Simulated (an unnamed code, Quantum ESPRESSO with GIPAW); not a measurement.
# LaF3 (Fluocerite-(La)): NMR parameters from first principles

The task is to compute the NMR parameters of LaF3 (Fluocerite-(La)) site by site.

Solid-state NMR of this phase has given these values. 139La quadrupolar coupling 15.9 MHz, 139La asymmetry η_Q 0.82, 139La quadrupolar coupling 16 MHz and 139La asymmetry η_Q 0.81, in “NMR parameters in alkali, alkaline earth and rare earth fluorides from first principle calculations” (2011; arXiv:1105.1645), quoting earlier work. Signs of C_Q are not measured. The 19F shift of F(3) is -23.6 ppm against CFCl3, in “NMR parameters in alkali, alkaline earth and rare earth fluorides from first principle calculations” (2011; arXiv:1105.1645). The 19F shift of F(2) is 25.3 ppm against CFCl3, in “NMR parameters in alkali, alkaline earth and rare earth fluorides from first principle calculations” (2011; arXiv:1105.1645). The 19F shift of F(1) is 16.9 ppm against CFCl3, in “NMR parameters in alkali, alkaline earth and rare earth fluorides from first principle calculations” (2011; arXiv:1105.1645).

Program: Quantum ESPRESSO with GIPAW 8.0dev (patched build). Level of theory: DFT, PBEsol, plane-wave PAW (pslibrary 1.0.0 recipes), scalar-relativistic, GIPAW; a patched development version of the program. Results are calculated unless marked as measured.

This is a report of a sequence of runs, with most program output left out.

## (1) Set-up

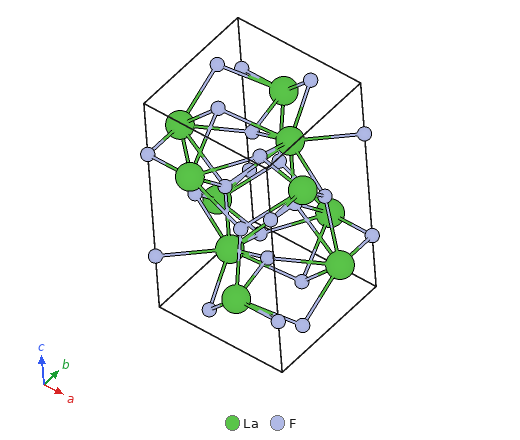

The cell as given, slightly off an axis (lanthanum green, fluorine light blue). Some periodic images of atoms are drawn too.

The cell is an entry of the Crystallography Open Database.

This structure had its atoms relaxed beforehand (DFT, PBEsol, plane-wave PAW, default files (PAW set soft_2), scalar-relativistic, the unnamed code), starting from the database entry, since shieldings follow bond lengths closely.

## (2) Ground state

First the ground state. The response equations take the occupied wavefunctions as exact, so conv_thr is set much tighter than for an energy. No empty states are asked for: the response is solved without them. The mesh has a spacing of 0.43 Å⁻¹ at most. The PAW files were made with ld1.x from the pslibrary 1.0.0 recipes, with GIPAW reconstruction switched on (the recipe of F slightly mended, as the packaged one fails to give a sound file).

File scf.in:

```
&control
  calculation = 'scf'
  prefix = 'x'
  outdir = './tmp/'
  pseudo_dir = './'
/
&system
  ibrav = 0
  nat = 24
  ntyp = 2
  ecutwfc = 85
  ecutrho = 540
  nbnd = 96
/
&electrons
  conv_thr = 1.0d-10
  mixing_beta = 0.7
  electron_maxstep = 100
/
ATOMIC_SPECIES
  La 138.905 La.pbesol-spfn-kjpaw_psl.1.0.0-gipaw.UPF
  F 18.998 F.pbesol-n-kjpaw_psl.1.0.0-gipaw.UPF
CELL_PARAMETERS angstrom
  7.19000000 0.00000000 0.00000000
  -3.59500000 6.22672265 0.00000000
  0.00000000 0.00000000 7.36700000
ATOMIC_POSITIONS crystal
  La 0.65690805 0.65690805 0.75000000
  La 0.00000000 0.34309195 0.75000000
  La 0.34309195 0.00000000 0.75000000
  La 0.34309195 0.34309195 0.25000000
  La -0.00000000 0.65690805 0.25000000
  La 0.65690805 0.00000000 0.25000000
  F 0.00000000 0.00000000 0.75000000
  F 0.00000000 0.00000000 0.25000000
  F 0.33333333 0.66666667 0.68534361
  F 0.66666667 0.33333333 0.81465639
  F 0.66666667 0.33333333 0.31465639
  F 0.33333333 0.66666667 0.18534361
  F 0.37073058 0.31054150 0.58033681
  F 0.68945850 0.06018908 0.58033681
  F 0.93981092 0.62926942 0.58033681
  F 0.31054150 0.37073058 0.91966319
  F 0.06018908 0.68945850 0.91966319
  F 0.62926942 0.93981092 0.91966319
  F 0.62926942 0.68945850 0.41966319
  F 0.31054150 0.93981092 0.41966319
  F 0.06018908 0.37073058 0.41966319
  F 0.68945850 0.62926942 0.08033681
  F 0.93981092 0.31054150 0.08033681
  F 0.37073058 0.06018908 0.08033681
K_POINTS automatic
  3 3 2 0 0 0
```

On the command line:

```bash
mpirun -np 8 pw.x -nk 4 -in scf.in > scf.out
```

It converged in 15 cycles to an estimated accuracy of 2e-12 Ry, on 6 irreducible k-points.

## (3) Shieldings

A uniform field breaks periodicity, so gipaw.x applies it as a wave of small q and takes the limit. It solves for the first-order states, builds the induced current and gets the field at each nucleus by Biot–Savart; the PAW spheres add what the smooth waves miss near the nuclei. pawproj makes the reconstruction use the PAW data sets' own projectors.

File nmr.in:

```
&inputgipaw
  job = 'nmr'
  prefix = 'x'
  tmp_dir = './tmp/'
  restart_mode = 'from_scratch'
  verbosity = 'low'
  q_gipaw = 0.01
  spline_ps = .true.
  conv_threshold = 1.0d-14
  use_nmr_macroscopic_shape = .false.
  pawproj(1) = .true.
  pawproj(2) = .true.
/
```

On the command line:

```bash
mpirun -np 8 gipaw.x -in nmr.in > nmr.out
```

The f-sum rule is met to 0.088 of 188.2 (0.05 %). Converged shieldings require that this miss be small, but a small miss does not prove them. gipaw.x warns that with these symmetry operations the susceptibility and the shape term are unreliable; the other terms are not touched.

From the symmetric part of each tensor, with principal values σ11 ≤ σ22 ≤ σ33: σ_iso is their mean, the span is σ33 − σ11 and the skew 3(σ_iso − σ22)/span. (gipaw.x prints an anisotropy in another convention.)

```
site  atom no.  atoms in cell  σ_iso (ppm)  span (ppm)   skew
  La         1              6         4566          80   0.08
F(1)         7              2         29.0       136.4  -1.00
F(2)         9              4         10.3       157.1  -1.00
F(3)        13             12         71.1       197.5   0.16
```

The macroscopic shape term is switched off. For a spherical sample the valence susceptibility of this run would add about 6 ppm to every site, a rough estimate, since the susceptibility converges slowly and lacks part of the PAW terms, above all in hexagonal and trigonal cells. Differences within the crystal don't depend on it, but shieldings of different compounds can't be compared to better than a few ppm without it.

An axis of order three or more runs through F(1) and F(2), so two principal values coincide and the skew is ±1. In this run the largest span is that of F(3) (site symmetry 1), with principal values -22.5, 60.7 and 175.0 ppm.

How the isotropic values are made up (ppm). The core part is that of the free atom's core; bare is the current of the smooth valence states; the last two are what the PAW spheres add to the diamagnetic and the paramagnetic current:

```
site    core  bare  reconstruction, dia  reconstruction, para
  La  6274.0  44.4                -32.2               -1719.8
F(1)   305.8  39.4                 43.0                -359.2
F(2)   305.8  35.9                 43.1                -374.5
F(3)   305.8  47.2                 43.0                -325.0
```

## (4) Electric field gradients

139La has a quadrupole moment, which couples to the field gradient and broadens the lines. The gradient is a property of the ground-state density and needs no response; it is taken from a second code that counts the whole PAW charge. C_Q = eQV_zz/h, with Q = 0.206 barn for 139La.

This step: DFT, PBEsol, plane-wave PAW, default files (PAW set soft_2), scalar-relativistic, field gradients (unnamed code), on the same atoms.

File input.yaml:

```yaml
crystal:
  lattice:
    - [7.19, 0.0, 0.0]
    - [-3.595, 6.2267226532, 0.0]
    - [0.0, 0.0, 7.367]
  atoms:
    - { symbol: La, position: [0.6569080462, 0.6569080462, 0.75] }
    - { symbol: La, position: [0.0, 0.3430919538, 0.75] }
    - { symbol: La, position: [0.3430919538, 0.0, 0.75] }
    - { symbol: La, position: [0.3430919538, 0.3430919538, 0.25] }
    - { symbol: La, position: [0.0, 0.6569080462, 0.25] }
    - { symbol: La, position: [0.6569080462, 0.0, 0.25] }
    - { symbol: F, position: [0.0, 0.0, 0.75] }
    - { symbol: F, position: [0.0, 0.0, 0.25] }
    - { symbol: F, position: [0.3333333333, 0.6666666667, 0.6853436056] }
    - { symbol: F, position: [0.6666666667, 0.3333333333, 0.8146563944] }
    - { symbol: F, position: [0.6666666667, 0.3333333333, 0.3146563944] }
    - { symbol: F, position: [0.3333333333, 0.6666666667, 0.1853436056] }
    - { symbol: F, position: [0.3707305752, 0.3105414965, 0.5803368127] }
    - { symbol: F, position: [0.6894585035, 0.0601890787, 0.5803368127] }
    - { symbol: F, position: [0.9398109213, 0.6292694248, 0.5803368127] }
    - { symbol: F, position: [0.3105414965, 0.3707305752, 0.9196631873] }
    - { symbol: F, position: [0.0601890787, 0.6894585035, 0.9196631873] }
    - { symbol: F, position: [0.6292694248, 0.9398109213, 0.9196631873] }
    - { symbol: F, position: [0.6292694248, 0.6894585035, 0.4196631873] }
    - { symbol: F, position: [0.3105414965, 0.9398109213, 0.4196631873] }
    - { symbol: F, position: [0.0601890787, 0.3707305752, 0.4196631873] }
    - { symbol: F, position: [0.6894585035, 0.6292694248, 0.0803368127] }
    - { symbol: F, position: [0.9398109213, 0.3105414965, 0.0803368127] }
    - { symbol: F, position: [0.3707305752, 0.0601890787, 0.0803368127] }
kpoints:
  mp_grid: { grid: [3, 3, 3] }
scf:
  occupations: { method: fixed }
hamiltonian:
  xc: pbesol
output:
  forces: false
  stress: false
  efg: { quadrupole_moments_barn: { La: 0.206 } }
  write_density: true
  write_potential: true
  elf: true
  volumetric_format: npy
```

On the command line:

```bash
dft run input.yaml --threads 8 --pin off --max-ram 16384MiB --backend cpu --events-out ev --progress --plain --runs-dir out
```

The job ended after 3 s (8 threads; peak memory 1.5 GiB; 19 s of CPU time).

The same from gipaw.x, job efg, which warns that it leaves out the neighbours' augmentation charge. V_zz in 10²¹ V/m²:

```
site  unnamed  gipaw.x  η_Q, first  η_Q, second
  La  -4.199   -4.163        0.71         0.70
F(1)  -2.719   -2.226        0.00         0.00
F(2)  -3.741   -3.220        0.00         0.00
F(3)  -2.205   -1.856        0.41         0.32
```

Among gradients over 0.05 the ratio is farthest from one on F(1), by 18 %; the first column is used below.

Among nuclei of half-integer spin the second-order effect is largest for 139La on La (spin 7/2, C_Q -20.92 MHz): at 9.4 T it moves the centre of gravity of the MAS line by -402 ppm from δ_iso, and by a quarter of that at twice the field, by δ_Q = −(3/40)(C_Q/ν0)²(1 + η²/3)[I(I+1) − 3/4]/[I²(2I−1)²] × 10⁶ ppm with ν0 = 57.0 MHz.

## (5) NMR parameters by site

Covalently bonded atoms count as neighbours within 1.18 times the sum of their radii. Otherwise a cation's neighbours lie within 1.2 times its shortest bond (1.3 for large cations, each anion's radius taken off where they differ), and an anion's are the cations that count it.

```
site  atom no.  atoms in cell  surroundings     bonds (Å)  σ_iso (ppm)  C_Q (MHz)   η_Q
  La         1              6         LaF11  2.41 to 3.06         4566      -20.9  0.71
F(1)         7              2  bound to La3         2.467         29.0          -     -
F(2)         9              4  bound to La3         2.410         10.3          -     -
F(3)        13             12  bound to La4  2.46 to 3.06         71.1          -     -
```

By surroundings the F shieldings are 3-coordinate: 10.3 to 29.0; 4-coordinate: 71.1 ppm.

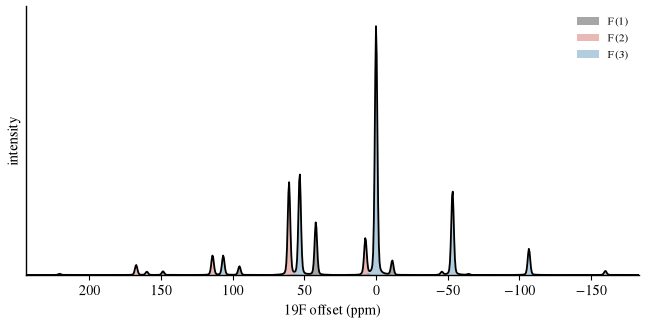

Simulated spectrum: 19F MAS at 25 kHz, 11.7 T (468.9 MHz), lines broadened by 2 ppm; the axis counts ppm from the isotropic position of F(3), as −Δσ; rigid lattice, with dipolar and J couplings left out. Lines over 1.5 % of the strongest (ppm: area): 167.4: 0.04, 114.1: 0.08, 106.6: 0.08, 95.4: 0.04, 60.8: 0.37, 53.3: 0.41, 42.0: 0.21, 7.4: 0.15, 0.0: 1.00, -11.3: 0.06, -53.3: 0.35, -106.6: 0.10, -159.9: 0.02. Spinning sidebands lie 53.3 ppm apart.

At this broadening the 3 isotropic lines are resolved; in a real sample the residual dipolar coupling among these abundant spins may hide that.

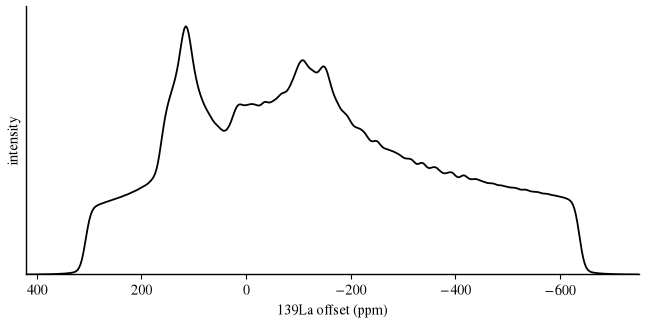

Simulated spectrum: 139La static powder, 16.4 T (99.4 MHz), central transition to second order, lines broadened by 19 ppm; the axis counts ppm from the isotropic position of La, as −Δσ; rigid lattice, with dipolar and J couplings and satellite transitions left out. Most prominent maxima (ppm: height): 115: 1.00, -108: 0.86.

## (6) Comparison with the measured values

```
                        quantity  site  measured  calculated  difference
139La quadrupolar coupling (MHz)    La      15.9       20.92       +5.02
          139La asymmetry η_Q ()    La      0.82        0.71       -0.11
139La quadrupolar coupling (MHz)    La        16       20.92       +4.92
          139La asymmetry η_Q ()    La      0.81        0.71       -0.10
```

Without a fitted line the measured shift still tests the calculation: for an exact theory σ + δ is one number for all compounds of a nucleus, up to the shape term, which is left out of σ and differs by some ppm between compounds.

```
nucleus, site  σ_iso (ppm)  measured δ (ppm)  σ + δ (ppm)  σ + δ of other compounds, same level
    19F, F(3)         71.1             -23.6         47.5                  ScF3 48.2, CaF2 95.3
    19F, F(2)         10.3              25.3         35.6                  ScF3 48.2, CaF2 95.3
    19F, F(1)         29.0              16.9         45.9                  ScF3 48.2, CaF2 95.3
```

## (7) What came out

* 19F shielding without shape term: 10.3, 29.0, 71.1 ppm
* 139La shielding without shape term: 4566 ppm
* 139La size of C_Q: 20.92 MHz

In words: 19F has 3 sites, in the ratio 2:1:6: F(2) (bound to La3) at a shielding of 10.3, F(1) (bound to La3) at a shielding of 29.0 and F(3) (bound to La4) at a shielding of 71.1 ppm, shape term left out. A shift needs a reference, δ = σ_ref − σ, fixed on measured compounds; for 19F of this kind at this level too few were at hand, or they scattered too widely about a line, so none is given. For 19F, σ + δ is 47.5 ppm here and 71.7 ppm on average over 2 other sites: with that reference and slope one the shift would be off by +24.2 ppm. For 19F, σ + δ is 35.6 ppm here and 71.7 ppm on average over 2 other sites: with that reference and slope one the shift would be off by +36.1 ppm. For 19F, σ + δ is 45.9 ppm here and 71.7 ppm on average over 2 other sites: with that reference and slope one the shift would be off by +25.8 ppm. The couplings are off by up to 31.6 %. The cause was not traced; the calculation is for static atoms, and field gradients are sensitive to small errors of the structure. No sound run at another cutoff or mesh is at hand, so convergence rests on the f-sum rule and on experience with these files. Spin-orbit coupling is missing, which matters for La; it can also move field gradients at such atoms, by some per cent and up to a factor of two. Semilocal functionals place the empty 4f states of La too low, which is known to deshield neighbouring F too much. The scalar-relativistic files are used with non-relativistic response operators, which weighs most on the heavy atoms' own shieldings. This build of gipaw.x prints that it is not audited and that its numbers are no references by themselves. It also reports spline_ps as false although the input sets it; why was not traced. Without spin-orbit coupling, gradients at and beside the heavy atoms are unsure.

[Logs are printed without paths, hosts, clocks, repeated set-up lines and the standing remarks that a program may print on its own settings, such as how far it seeks lower states.]

[Hosts, paths, dates, database ids (printed as entryN), source tags and the programs' standing remarks are cut or masked in the printed files.]

[Where no reference line passes its bar on scatter, no shift is given, so a measured shift of this compound may stand uncompared.]
